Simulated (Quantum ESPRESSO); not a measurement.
**Phonon transport in PbS (Fm-3m) with pw.x and phono3py**

Aim: the lattice thermal conductivity of PbS, from forces on displaced supercells.

Measurements to reproduce:
- thermal conductivity 2.9 W/m/K near room temperature (given in “Combining the AFLOW GIBBS and Elastic Libraries to efficiently and robustly screen thermo-mechanical properties of solids”, 2017, arXiv:1611.05714)
- thermal conductivity 2.9 W/m/K near room temperature (given in “Predicting the lattice thermal conductivity of solids by solving the Boltzmann transport equation: AFLOW - AAPL an automated, accurate and efficient framework”, 2017, arXiv:1611.05481)

Program: Quantum ESPRESSO 7.5. Level of theory: DFT LDA, scalar-relativistic, plane waves, GBRV ultrasoft pseudopotentials. Results are calculated unless marked as measured.

The database entry behind the starting cell differs from later determinations by our own check (about 0.1 % short), so it need not match the best structure at ambient conditions.

**1. Set-up**

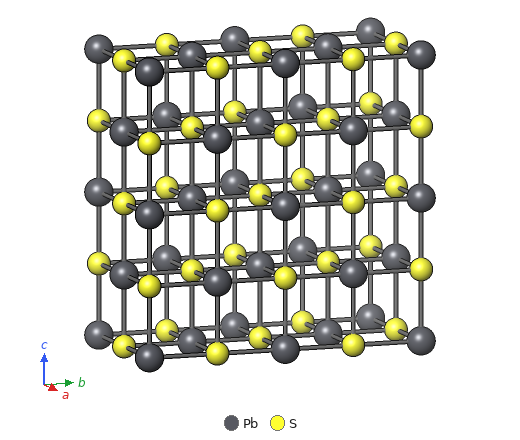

Start, viewed slightly off an axis; lead dark grey, sulfur yellow. 1×2×2 cells are drawn. This picture shows the conventional cell, with its axes. Some periodic images of atoms are drawn too.

**2. A first coarse run**

A cheap single point shows whether the cell is a metal or an insulator and how far it is from rest; that sets the k-mesh and the occupations of what follows.

probe.in

```
&control
   calculation = 'scf'
   prefix = 'x'
   outdir = './tmp'
   pseudo_dir = './pseudo'
   tprnfor = .true.
   tstress = .true.
   verbosity = 'high'
/
&system
   ibrav = 0
   nat = 2
   ntyp = 2
   ecutwfc = 40.0
   ecutrho = 240.0
   occupations = 'smearing'
   smearing = 'gaussian'
   degauss = 0.01
/
&electrons
   conv_thr = 1.0d-07
   mixing_beta = 0.7
   electron_maxstep = 100
/
ATOMIC_SPECIES
 Pb    207.2000  Pb.upf
 S      32.0600  S.upf
CELL_PARAMETERS angstrom
     0.000000000    2.965750000    2.965750000
     2.965750000    0.000000000    2.965750000
     2.965750000    2.965750000    0.000000000
ATOMIC_POSITIONS crystal
 Pb     0.000000000   0.000000000   0.000000000
 S      0.500000000   0.500000000   0.500000000
K_POINTS automatic
 6 6 6 0 0 0
```

Started as:

```sh
$ OMP_NUM_THREADS=1 mpirun -n 8 pw.x -nk 8 -in probe.in > probe.out
```

Output:

```text
Program PWSCF v.7.5

     This program is part of the open-source Quantum ESPRESSO suite
     for quantum simulation of materials; please cite
         "P. Giannozzi et al., J. Phys.:Condens. Matter 21 395502 (2009);
         "P. Giannozzi et al., J. Phys.:Condens. Matter 29 465901 (2017);
         "P. Giannozzi et al., J. Chem. Phys. 152 154105 (2020);
     in publications or presentations arising from this work. More details at

     Message from routine setup:
     using ibrav=0 with symmetry is DISCOURAGED, use correct ibrav instead

     G-vector sticks info
     --------------------
     sticks:   dense  smooth     PW     G-vecs:    dense   smooth      PW
     Sum        1039     685    211                22219    12039    2085

     Using Slab Decomposition

     bravais-lattice index     =            0
     lattice parameter (alat)  =       7.9259  a.u.
     unit-cell volume          =     352.0710 (a.u.)^3
     number of atoms/cell      =            2
     number of atomic types    =            2
     number of electrons       =        20.00
     number of Kohn-Sham states=           14
     kinetic-energy cutoff     =      40.0000  Ry
     charge density cutoff     =     240.0000  Ry
     scf convergence threshold =      1.0E-07
     mixing beta               =       0.7000
     number of iterations used =            8  plain     mixing
     Exchange-correlation=  SLA  PZ   NOGX NOGC
                           (   1   1   0   0   0   0   0)

     celldm(1)=   7.925897  celldm(2)=   0.000000  celldm(3)=   0.000000
     celldm(4)=   0.000000  celldm(5)=   0.000000  celldm(6)=   0.000000

     crystal axes: (cart. coord. in units of alat)
               a(1) = (   0.000000   0.707107   0.707107 )
               a(2) = (   0.707107   0.000000   0.707107 )
               a(3) = (   0.707107   0.707107   0.000000 )

     reciprocal axes: (cart. coord. in units 2 pi/alat)
               b(1) = ( -0.707107  0.707107  0.707107 )
               b(2) = (  0.707107 -0.707107  0.707107 )
               b(3) = (  0.707107  0.707107 -0.707107 )

     PseudoPot. # 1 for Pb read from file:
     ./pseudo/Pb.upf
     Pseudo is Ultrasoft + core correction, Zval = 14.0
     Using radial grid of  899 points,  6 beta functions with:
                l(1) =   0
                l(2) =   0
                l(3) =   1
                l(4) =   1
                l(5) =   2
                l(6) =   2
     Q(r) pseudized with  6 coefficients,  rinner =    1.000   1.000   1.000
                                                       1.000   1.000

     PseudoPot. # 2 for S  read from file:
     ./pseudo/S.upf
     Pseudo is Ultrasoft + core correction, Zval =  6.0
     Using radial grid of  907 points,  6 beta functions with:
                l(1) =   0
                l(2) =   0
                l(3) =   1
                l(4) =   1
                l(5) =   2
                l(6) =   2
     Q(r) pseudized with  8 coefficients,  rinner =    1.300   1.300   1.300
                                                       1.300   1.300

     atomic species   valence    mass     pseudopotential
     Pb               14.00   207.20000     Pb( 1.00)
     S                 6.00    32.06000     S ( 1.00)

     48 Sym. Ops., with inversion, found

                                    s                        frac. trans.

      isym =  1     identity

 cryst.   s( 1) = (     1          0          0      )
                  (     0          1          0      )
                  (     0          0          1      )

 cart.    s( 1) = (  1.0000000 -0.0000000  0.0000000 )
                  ( -0.0000000  1.0000000  0.0000000 )
                  ( -0.0000000  0.0000000  1.0000000 )

      isym =  2     180 deg rotation - cart. axis [0,0,1]

 cryst.   s( 2) = (     0          1         -1      )
                  (     1          0         -1      )
                  (     0          0         -1      )

 cart.    s( 2) = ( -1.0000000  0.0000000  0.0000000 )
                  (  0.0000000 -1.0000000  0.0000000 )
                  (  0.0000000 -0.0000000  1.0000000 )

      isym =  3     180 deg rotation - cart. axis [0,1,0]

 cryst.   s( 3) = (     0         -1          1      )
                  (     0         -1          0      )
                  (     1         -1          0      )

 cart.    s( 3) = ( -1.0000000 -0.0000000 -0.0000000 )
                  (  0.0000000  1.0000000 -0.0000000 )
                  (  0.0000000  0.0000000 -1.0000000 )

      isym =  4     180 deg rotation - cart. axis [1,0,0]

 cryst.   s( 4) = (    -1          0          0      )
                  (    -1          0          1      )
                  (    -1          1          0      )

 cart.    s( 4) = (  1.0000000  0.0000000 -0.0000000 )
                  ( -0.0000000 -1.0000000 -0.0000000 )
                  ( -0.0000000 -0.0000000 -1.0000000 )

      isym =  5     180 deg rotation - cart. axis [1,1,0]

 cryst.   s( 5) = (    -1          0          1      )
[...]
cart.    s( 5) = ( -0.0000000  1.0000000 -0.0000000 )
[...]
isym =  6     180 deg rotation - cart. axis [1,-1,0]

 cryst.   s( 6) = (     0         -1          0      )
[...]
cart.    s( 6) = (  0.0000000 -1.0000000 -0.0000000 )
[...]
isym =  7      90 deg rotation - cart. axis [0,0,-1]

 cryst.   s( 7) = (     0          1          0      )
[...]
cart.    s( 7) = (  0.0000000  1.0000000  0.0000000 )
[...]
isym =  8      90 deg rotation - cart. axis [0,0,1]

 cryst.   s( 8) = (     1          0         -1      )
[...]
cart.    s( 8) = ( -0.0000000 -1.0000000  0.0000000 )
[...]
isym =  9     180 deg rotation - cart. axis [1,0,1]

 cryst.   s( 9) = (    -1          1          0      )
[...]
cart.    s( 9) = (  0.0000000  0.0000000  1.0000000 )
[...]
isym = 10     180 deg rotation - cart. axis [-1,0,1]

 cryst.   s(10) = (     0          0         -1      )
[...]
cart.    s(10) = ( -0.0000000  0.0000000 -1.0000000 )
[...]
isym = 11      90 deg rotation - cart. axis [0,1,0]

 cryst.   s(11) = (     0          0          1      )
[...]
cart.    s(11) = ( -0.0000000 -0.0000000  1.0000000 )
[...]
isym = 12      90 deg rotation - cart. axis [0,-1,0]

 cryst.   s(12) = (     1         -1          0      )
[...]
5.8105   7.2286  10.5107  13.0031  13.0031  13.6034

     occupation numbers
     1.0000   1.0000   1.0000   1.0000   1.0000   1.0000   1.0000   1.0000
     1.0000   1.0000   0.0000   0.0000   0.0000   0.0000

          k = 0.3536 0.1179-0.1179 (  1498 PWs)   bands (ev):

    -8.4508  -8.4153  -8.4037  -8.3815  -8.3696  -4.4416   0.5554   5.6880
     5.7258   6.8575  10.2340  11.9602  12.2522  14.0707

     occupation numbers
     1.0000   1.0000   1.0000   1.0000   1.0000   1.0000   1.0000   1.0000
     1.0000   1.0000   0.0000   0.0000   0.0000   0.0000

          k =-0.2357-0.4714 0.4714 (  1493 PWs)   bands (ev):

    -8.4602  -8.4171  -8.4035  -8.3747  -8.3590  -3.8842  -0.3398   5.3331
     5.9687   6.8418   9.9871  11.1290  11.7068  15.4774

     occupation numbers
     1.0000   1.0000   1.0000   1.0000   1.0000   1.0000   1.0000   1.0000
     1.0000   1.0000   0.0000   0.0000   0.0000   0.0000

          k =-0.1179-0.3536 0.3536 (  1509 PWs)   bands (ev):

    -8.4450  -8.4220  -8.3999  -8.3733  -8.3721  -4.0380  -0.1809   5.0125
     6.4665   7.5749   9.3936  10.4956  12.0930  15.6943

     occupation numbers
     1.0000   1.0000   1.0000   1.0000   1.0000   1.0000   1.0000   1.0000
     1.0000   1.0000   0.0000   0.0000   0.0000   0.0000

          k = 0.0000-0.2357 0.2357 (  1502 PWs)   bands (ev):

[...]
occupation numbers
[...]
k = 0.4714 0.0000-0.0000 (  1503 PWs)   bands (ev):

[...]
occupation numbers
[...]
k =-0.1179-0.5893 0.5893 (  1501 PWs)   bands (ev):

[...]
occupation numbers
[...]
k =-0.0000-0.4714 0.4714 (  1516 PWs)   bands (ev):

[...]
occupation numbers
[...]
k =-0.7071 0.0000 0.0000 (  1524 PWs)   bands (ev):

    -8.5582  -8.4368  -8.3735  -8.3472  -8.3472  -3.5431   0.9721   3.0650
[...]
occupation numbers
     1.0000   1.0000   1.0000   1.0000   1.0000   1.0000   1.0000   1.0000
[...]
k =-0.2357-0.4714 0.7071 (  1508 PWs)   bands (ev):

    -8.4807  -8.4114  -8.4040  -8.3696  -8.3642  -3.9368   0.1791   4.6456
[...]
occupation numbers
     1.0000   1.0000   1.0000   1.0000   1.0000   1.0000   1.0000   1.0000
     1.0000   1.0000   0.0000   0.0000   0.0000   0.0000

          k =-0.1179-0.3536 0.5893 (  1512 PWs)   bands (ev):

    -8.4916  -8.4087  -8.3912  -8.3875  -8.3548  -3.6241  -0.0614   4.3151
     4.5614   7.2899  10.0374  12.3380  12.6673  15.6936

     occupation numbers
     1.0000   1.0000   1.0000   1.0000   1.0000   1.0000   1.0000   1.0000
     1.0000   1.0000   0.0000   0.0000   0.0000   0.0000

          k =-0.7071 0.2357 0.0000 (  1510 PWs)   bands (ev):

    -8.5258  -8.4154  -8.3906  -8.3706  -8.3471  -3.5079   0.3869   3.4376
     4.3142   6.5000  11.3502  12.4609  13.3049  15.0525

     occupation numbers
     1.0000   1.0000   1.0000   1.0000   1.0000   1.0000   1.0000   1.0000
     1.0000   1.0000   0.0000   0.0000   0.0000   0.0000

     the Fermi energy is     8.4027 ev

!    total energy              =    -188.19731795 Ry
     estimated scf accuracy    <       0.00000005 Ry
     smearing contrib. (-TS)   =      -0.00009734 Ry
     internal energy E=F+TS    =    -188.19722061 Ry

     The total energy is F=E-TS. E is the sum of the following terms:
     one-electron contribution =     -36.90773508 Ry
     hartree contribution      =      31.43306305 Ry
     xc contribution           =     -71.49290452 Ry
     ewald contribution        =    -111.22964406 Ry

     convergence has been achieved in   8 iterations

     negative rho (up, down):  1.612E-02 0.000E+00

     Forces acting on atoms (cartesian axes, Ry/au):

     atom    1 type  1   force =    -0.00000000   -0.00000000    0.00000000
     atom    2 type  2   force =     0.00000000    0.00000000   -0.00000000
     The non-local contrib.  to forces
     atom    1 type  1   force =    -0.00000000    0.00000000   -0.00000000
     atom    2 type  2   force =     0.00000000    0.00000000    0.00000000
     The ionic contribution  to forces
     atom    1 type  1   force =     0.00000000    0.00000000    0.00000000
     atom    2 type  2   force =     0.00000000   -0.00000000    0.00000000
     The local contribution  to forces
     atom    1 type  1   force =     0.00000000   -0.00000000   -0.00000000
     atom    2 type  2   force =    -0.00000000   -0.00000000   -0.00000000
     The core correction contribution to forces
     atom    1 type  1   force =    -0.00000000   -0.00000000    0.00000000
     atom    2 type  2   force =    -0.00000000    0.00000000   -0.00000000
     The Hubbard contrib.    to forces
     atom    1 type  1   force =     0.00000000    0.00000000    0.00000000
     atom    2 type  2   force =     0.00000000    0.00000000    0.00000000
     The SCF correction term to forces
     atom    1 type  1   force =    -0.00000000   -0.00000000   -0.00000000
     atom    2 type  2   force =     0.00000000   -0.00000000   -0.00000000

     Total force =     0.000000     Total SCF correction =     0.000000

     Computing stress (Cartesian axis) and pressure

     negative rho (up, down):  1.612E-02 0.000E+00
          total   stress  (Ry/bohr**3)                   (kbar)     P=      -27.71
  -0.00018839  -0.00000000   0.00000000          -27.71       -0.00        0.00
  -0.00000000  -0.00018839  -0.00000000           -0.00      -27.71       -0.00
  -0.00000000  -0.00000000  -0.00018839           -0.00       -0.00      -27.71

     kinetic stress (kbar)   9318.65      0.00      0.00
                                0.00   9318.65      0.00
                                0.00      0.00   9318.65

     local   stress (kbar)    466.64     -0.00     -0.00
                               -0.00    466.64      0.00
                               -0.00      0.00    466.64

     nonloc. stress (kbar)   5769.03      0.00      0.00
                                0.00   5769.03      0.00
                                0.00      0.00   5769.03

     hartree stress (kbar)   4377.87     -0.00      0.00
                               -0.00   4377.87      0.00
                                0.00      0.00   4377.87

     exc-cor stress (kbar)  17271.68      0.00      0.00
                                0.00  17271.68      0.00
                                0.00      0.00  17271.68

     corecor stress (kbar) -21739.97     -0.00     -0.00
                               -0.00 -21739.97     -0.00
                               -0.00     -0.00 -21739.97

     ewald   stress (kbar) -15491.62      0.00      0.00
                                0.00 -15491.62      0.00
                                0.00      0.00 -15491.62

     hubbard stress (kbar)      0.00      0.00      0.00
                                0.00      0.00      0.00
                                0.00      0.00      0.00

     DFT-D   stress (kbar)      0.00      0.00      0.00
[...]
XDM     stress (kbar)      0.00      0.00      0.00
[...]
dft-nl  stress (kbar)      0.00      0.00      0.00
                                0.00      0.00      0.00
                                0.00      0.00      0.00

     TS-vdW  stress (kbar)      0.00      0.00      0.00
                                0.00      0.00      0.00
                                0.00      0.00      0.00

     MDB     stress (kbar)      0.00      0.00      0.00
                                0.00      0.00      0.00
                                0.00      0.00      0.00

     3D-RISM stress (kbar)      0.00      0.00      0.00
                                0.00      0.00      0.00
                                0.00      0.00      0.00

     Writing all to output data dir ./tmp/x.save/ :
     XML data file, charge density, pseudopotentials, collected wavefunctions

   JOB DONE.
```

Run time: 1.8 s. Hardware: 8 MPI ranks of Arm Neoverse V2, shared host; 14 s of CPU time.

This step gave:

| Quantity | Value |
| --- | --- |
| volume per atom | 26.09 Å³ |
| pressure | -2.771 GPa |
| gap on the k-mesh | 0.2378 eV |

The start is under -2.8 GPa at this level and looks like an insulator or semiconductor on this mesh.

(Part 1 of 4 ends here.)

[Logs are printed without paths, hosts, clocks, repeated set-up lines and the standing remarks that a program may print on its own settings, such as how far it seeks lower states.]

[Hosts, paths, dates, database ids (printed as entryN), source tags and the programs' standing remarks are cut or masked in the printed files.]

[A step with changed settings may run another functional than the one named; its input shows which.]

[Of the runs on displaced cells, only some may be shown.]
